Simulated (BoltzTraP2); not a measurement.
# WN₂: Seebeck coefficient across the gap

WN₂, hexagonal, space group P6̄m2 (No. 187), a = 2.878 Å and c = 3.867 Å. Bands from the unnamed code with LDA, interpolated and summed by BoltzTraP2 with a constant relaxation time.

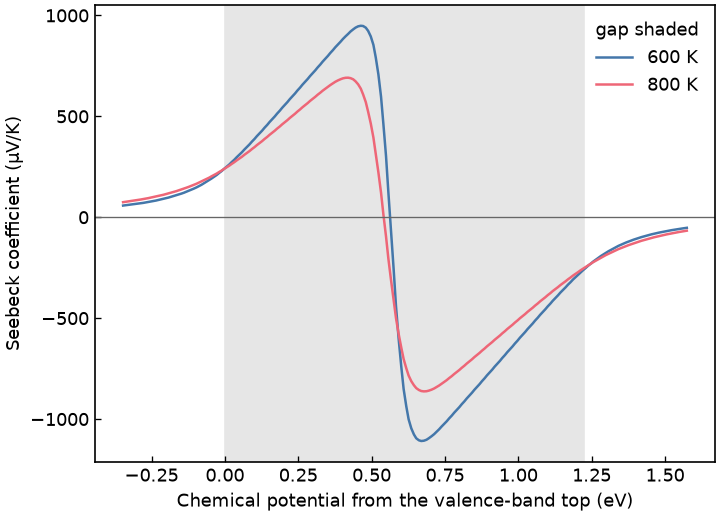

At 600 K S reaches 948 µV/K on the hole side of the gap and −1109 µV/K on the electron side. It passes through zero at 0.56 eV, where the parts of holes and electrons cancel, close to the middle of the gap. The rule of Goldsmid and Sharp, E_g ≈ 2e|S|T at the largest |S|, gives 1.33 eV; the gap of these bands is 1.23 eV. LDA tends to make gaps too small, and the peaks with them. Spin–orbit coupling is left out; it would split the bands at the edges, which can change the curves for holes most. Whether WN₂ takes this structure at room conditions isn't tested here.

Values given without a source come from calculations.

Wall times in the study that this comes from, which may hold more runs than are used here (LDA, WN2, 3 atoms), all on 2 threads of Arm Neoverse V2, shared host:

| program | run | k-mesh | cutoff | dense mesh | wall time |
| --- | --- | --- | --- | --- | --- |
| unnamed code | cell relaxation | 12×12×8 | 420 eV | – | 16 s |
| unnamed code | SCF, dense-mesh levels and bands, from a saved state | 12×12×8 | 420 eV | 24×24×14 | 11 s |
| BoltzTraP2 | BoltzTraP2 interpolation and integration | – | – | 24×24×14 | 8.1 s |
